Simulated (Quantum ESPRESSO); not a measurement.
# Core-hole calculation of the O K edge in K4Br2O (I4/mmm), part 3 of 3

What does one-electron theory with a core hole give for the O K edge of K4Br2O (I4/mmm)?

Quantum ESPRESSO 7.5; X-ray absorption near-edge structure, plane-wave PAW LDA, one-electron final states by a Lanczos continued fraction.

So far. Step 7 (Spectrum with FCH, O atom 7): The hole costs E(hole) − E(ground) = 526.68 eV, and the lowest empty level of the hole cell lies at 4.87 eV, which puts the zero at 531.55 eV. One term is added: -8.83 eV, since the hole is spin-paired here and a spin-polarised one costs that much less in the free atom (computed apart). The photon energy is then 522.72 eV.

### 10. Cell without a hole, the energy reference

Level of this step: plane-wave PAW DFT, LDA, scalar-relativistic, self-consistent field (Quantum ESPRESSO).

The cell and mesh change for the next run, so it gets a reference energy of its own.

The input, scf.in:

```
&control
   calculation='scf', prefix='x', pseudo_dir='../pp', outdir='tmp', tprnfor=.true.
/
&system
   ibrav=0, nat=7, ntyp=3, nbnd=32
   ecutwfc=50, ecutrho=360
   occupations='fixed'
/
&electrons
   conv_thr=7.0e-08, electron_maxstep=120
   mixing_beta=0.5
/
ATOMIC_SPECIES
Br 1.0 Br.lda-n-kjpaw.UPF
K 1.0 K.lda-spn-kjpaw.UPF
O 1.0 O.lda-n-kjpaw.UPF
CELL_PARAMETERS angstrom
  0.00000000 -5.14500000 0.00000000
  -5.14500000 0.00000000 0.00000000
  2.57250000 -2.57250000 -8.26350000
ATOMIC_POSITIONS crystal
Br   0.64610000 0.35390000 0.70780000
Br   0.35390000 0.64610000 0.29220000
K    0.84470000 0.15530000 0.31060000
K    0.15530000 0.84470000 0.68940000
K    0.00000000 0.50000000 0.00000000
K    0.50000000 0.00000000 0.00000000
O    0.00000000 0.00000000 0.00000000
K_POINTS automatic
4 4 4 0 0 0
```

On the command line:

```
OMP_NUM_THREADS=1 mpirun --oversubscribe --bind-to none -np 4 pw.x -nk 4 -in scf.in > scf.out
```

The log of the run:

```text
     [... banner and references ...]
[banner, memory and clock lines left out]
using ibrav=0 with symmetry is DISCOURAGED, use correct ibrav instead

     G-vector sticks info

     bravais-lattice index     =            0
     lattice parameter (alat)  =       9.7226  a.u.
     unit-cell volume          =    1476.1531 (a.u.)^3
     number of atoms/cell      =            7
     number of atomic types    =            3
     number of electrons       =        56.00
[...]
atom    2 type  1   force =     0.00000000    0.00000000    0.00411431
     atom    3 type  2   force =     0.00000000    0.00000000    0.00579989
     atom    4 type  2   force =     0.00000000   -0.00000000   -0.00579989
     atom    5 type  2   force =     0.00000000   -0.00000000   -0.00000000
     atom    6 type  2   force =     0.00000000   -0.00000000    0.00000000
     atom    7 type  3   force =     0.00000000    0.00000000    0.00000000

     Total force =     0.010056     Total SCF correction =     0.000086

     XML data file, charge density, pseudopotentials, collected wavefunctions
[key lines of the parts left out:]
!    total energy              =    -876.20230618 Ry
convergence has been achieved in  14 iterations
```

Run time: 32 s. Hardware: 4 MPI ranks of Intel Xeon Platinum 8488C (Sapphire Rapids), shared host; peak memory 0.31 GiB; 2.1 min of CPU time.

Reference energy: -209089.461 eV with the cores included.

### 11. Cell with FCH, O atom 7

A smaller cell brings the holes closer; here they are 5.1 Å apart.

Changed against the first core-hole run: supercell atoms from 14 to 7.

scf.in: that of step 10 with these lines changed.

```diff
@@ -7,2 +7,3 @@
    occupations='fixed'
+   tot_charge=1
 /
@@ -15,3 +16,3 @@
 K 1.0 K.lda-spn-kjpaw.UPF
-O 1.0 O.lda-n-kjpaw.UPF
+O0 1.0 O.lda-n-kjpaw-1sch.UPF
 CELL_PARAMETERS angstrom
@@ -27,3 +28,3 @@
 K    0.50000000 0.00000000 0.00000000
-O    0.00000000 0.00000000 0.00000000
+O0   0.00000000 0.00000000 0.00000000
 K_POINTS automatic
```

The log of the run:

```text
     [... banner and references ...]
[banner, memory and clock lines left out]
using ibrav=0 with symmetry is DISCOURAGED, use correct ibrav instead

     G-vector sticks info

     bravais-lattice index     =            0
     lattice parameter (alat)  =       9.7226  a.u.
     unit-cell volume          =    1476.1531 (a.u.)^3
     number of atoms/cell      =            7
     number of atomic types    =            3
     number of electrons       =        56.00
[...]
atom    2 type  1   force =     0.00000000    0.00000000    0.01859200
     atom    3 type  2   force =     0.00000000   -0.00000000   -0.01938108
     atom    4 type  2   force =     0.00000000    0.00000000    0.01938108
     atom    5 type  2   force =     0.00000000    0.00000000    0.00000000
     atom    6 type  2   force =     0.00000000    0.00000000    0.00000000
     atom    7 type  3   force =     0.00000000   -0.00000000   -0.00000000

     Total force =     0.037981     Total SCF correction =     0.000180

     XML data file, charge density, pseudopotentials, collected wavefunctions
[key lines of the parts left out:]
!    total energy              =    -887.23954520 Ry
convergence has been achieved in   9 iterations
```

It took 23 s on 4 MPI ranks; peak memory 0.31 GiB.

Energy with the hole: -208562.834 eV, cores included.

### 12. Spectrum with FCH, O atom 7

Changed against the first core-hole run: supercell atoms from 14 to 7.

The input, xspectra.in:

```
&input_xspectra
   calculation='xanes_dipole', edge='K'
   prefix='x', outdir='tmp', xiabs=3, xe0=3.1105
   xonly_plot=.false., x_save_file='xanes.sav'
   xniter=3000, xcheck_conv=20, xerror=0.005
   xcoordcrys=.false., xepsilon(1)=1, xepsilon(2)=0, xepsilon(3)=0
/
&plot
   xnepoint=413, xemin=-10, xemax=45, terminator=.true., cut_occ_states=.true.
   xgamma=0.4
/
&pseudos
   filecore='../O.wfc'
/
&cut_occ
   cut_desmooth=0.1, cut_stepl=0.05, cut_stepu=0.05, cut_ierror=1e-5
/
5 5 5 0 0 0
```

On the command line:

```
OMP_NUM_THREADS=1 mpirun --oversubscribe --bind-to none -np 4 xspectra.x -nk 4 -in xspectra.in > xspectra.out
```

The log of the run:

```text
     [... banner and references ...]
Reading input_file

     calculation: xanes_dipole

     xepsilon  [cartesian coordinates]:   1.000000   0.000000   0.000000

     xonly_plot: FALSE
        => complete calculation: Lanczos + spectrum plot

     filecore (core-wavefunction file): ../O.wfc

     main plot parameters:
        cut_occ_states: TRUE
        gamma_mode:  constant
        -> using xgamma [eV]:  0.40
        xemin [eV]: -10.00
        xemax [eV]:  45.00
        xnepoint:  413
        xe0 [eV]:   3.110500 (energy zero read in input file)

[...]
Results of STEP 1 successfully written in x_save_file
     x_save_file name:
     ->  xanes.sav
     x_save_file version:  2

     ... End STEP 1 ...

     ... Begin STEP 2 ...

     The spectrum is calculated using the following parameters:
        xe0 [eV]:    3.1105
        the occupied states are elimintate from the spectrum
        xemin [eV]: -10.00
        xemax [eV]:  45.00
        xnepoint:  413
        constant broadening parameter [eV]:    0.400
        Core level energy [eV]:  -543.1
         (from electron binding energy of neutral atoms in X-ray data booklet)

     Cross-section successfully written in xanes.dat

     ... End STEP 2 ...

                                END JOB XSpectra
```

Wall time 2.7 min (4 MPI ranks); peak memory 0.25 GiB.

| E (eV) | first run | this run |
| --- | --- | --- |
| -2.0 | 0.04 | 0.04 |
| -1.0 | 0.05 | 0.05 |
| 0.0 | 0.09 | 0.09 |
| 1.0 | 0.22 | 0.21 |
| 2.0 | 0.56 | 0.63 |
| 3.0 | 1.28 | 1.29 |
| 4.0 | 1.31 | 1.28 |
| 5.0 | 1.18 | 1.07 |
| 6.0 | 1.60 | 1.62 |
| 7.0 | 1.71 | 2.73 |
| 8.0 | 1.77 | 1.04 |
| 9.0 | 0.76 | 0.63 |
| 10.0 | 1.12 | 0.71 |
| 11.0 | 0.98 | 0.85 |
| 12.0 | 0.89 | 0.96 |
| 13.0 | 0.96 | 1.19 |
| 14.0 | 1.20 | 1.40 |
| 15.0 | 0.85 | 0.74 |
| 16.0 | 0.79 | 0.85 |
| 17.0 | 0.73 | 0.68 |
| 18.0 | 0.72 | 0.76 |
| 19.0 | 0.88 | 0.93 |
| 20.0 | 0.86 | 0.90 |
| 21.0 | 1.15 | 1.19 |
| 22.0 | 1.21 | 1.06 |
| 23.0 | 1.06 | 0.92 |
| 24.0 | 0.88 | 0.95 |
| 25.0 | 0.94 | 0.84 |
| 26.0 | 0.96 | 0.90 |
| 27.0 | 0.97 | 0.97 |
| 28.0 | 0.96 | 0.98 |
| 29.0 | 0.92 | 0.95 |
| 30.0 | 0.86 | 0.86 |
| 31.0 | 0.78 | 0.80 |
| 32.0 | 0.88 | 0.80 |

The scaled spectrum changes by 22 % r.m.s. The highest intensity below 16 eV goes from 6.6 eV (2.02) to 6.9 eV (2.78).

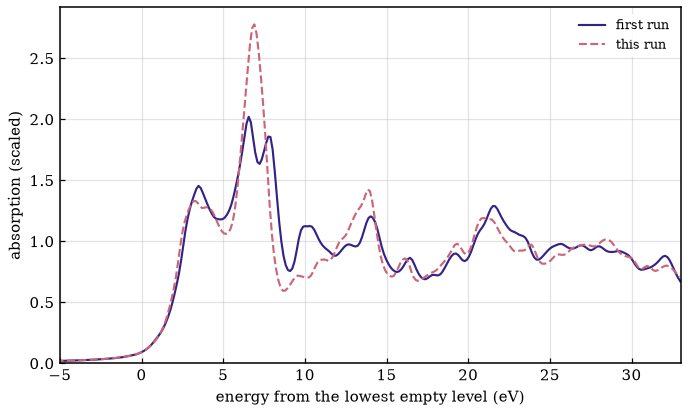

The effect of the change (supercell atoms from 14 to 7).

The photon energy of the zero moves by +0.10 eV.

### 13. Results

```yaml
absorber_and_edge: O K, atom 7 of the ground-state input (counted from 1)
surroundings: 6 K at 2.57 Å (octahedral, site symmetry 4/mmm)
highest_intensity_below_16_ev: 6.6 eV above the zero, height 2.02
photon_energy_of_the_zero_with_the_added_terms: 522.7 eV (raw 531.5 eV; LDA puts this hole about 4 eV below PBE, itself good to a few eV)
```

The O K edge of atom 7, with 6 K at 2.57 Å (octahedral, site symmetry 4/mmm), has its highest intensity of the first 16 eV at 6.6 eV above the zero, near 529 eV in photon energy (LDA puts this hole about 4 eV below PBE, itself good to a few eV), 2.0 times the mean level of the first 20 eV (Lorentzian half width 0.4 eV). Changing the supercell atoms from 14 to 7 alters the shape by 22 % r.m.s., a modest effect on the whole. At the O K edge of atom 7 polarisation matters most near 6.6 eV, where the curves differ by 2.3 on this scale. Lifetime broadening is put in by hand, and intensities beyond about 20 eV depend on it and on the partial waves. The structure is a published determination, not relaxed.

[Banner, clock and machine lines of the logs are left out without a mark of their own.]

[Logs are printed without paths, hosts, clocks, repeated set-up lines and the standing remarks that a program may print on its own settings, such as how far it seeks lower states.]

[Hosts, paths, dates, database ids (printed as entryN), source tags and the programs' standing remarks are cut or masked in the printed files.]

[Lists of maxima count a maximum above −3 eV only where it reaches 4 % of the highest in the window and stands out from its surroundings by 2 % of it (1.5 % where it reaches 55 %); shoulders and weaker maxima are passed over, and of the rest the first, up to two pre-edge ones and the few strongest are named.]
